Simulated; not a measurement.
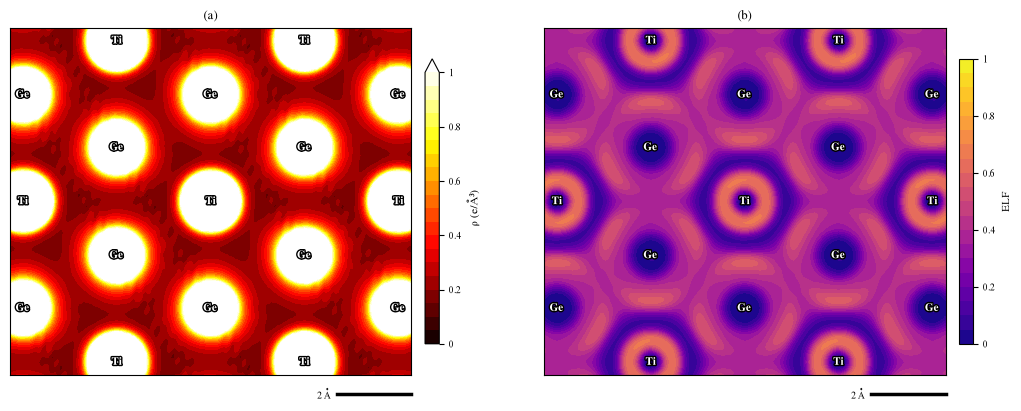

Figure 1: TiGe2. (a) valence electron density; (b) ELF on the (001) plane of the conventional cell.

Space group Fddd; computed without spin polarisation.

The calculation used DFT r2SCAN, scalar-relativistic, plane waves, PAW.

The density is the valence pseudo-density of a PAW calculation; it isn't the true density close to the nuclei.

> Describe what can be read from this map.

- The section cuts through Ti and Ge sites.
- Ti–Ge (2.86 Å): ρ at the midpoint is about 0.22 e/Å³; the ELF is about 0.40 at the midpoint.
- Ti–Ge (2.90 Å): ρ is about 0.22 e/Å³ halfway; the ELF is about 0.40 at the midpoint.
- Between the atoms the lowest density in this plane is 0.14 e/Å³.
- The features right at Ti lie inside the PAW spheres, where the map follows smoothed inner orbitals and isn't to be read closely.

Run time: the r2SCAN single point behind this (6 atoms in its input) needed 59 s on 2 threads of Intel Xeon Platinum 8175M (Skylake/Cascade Lake), with a peak memory of 1.2 GiB. The host was shared, so the time is rough. The program was a development build.
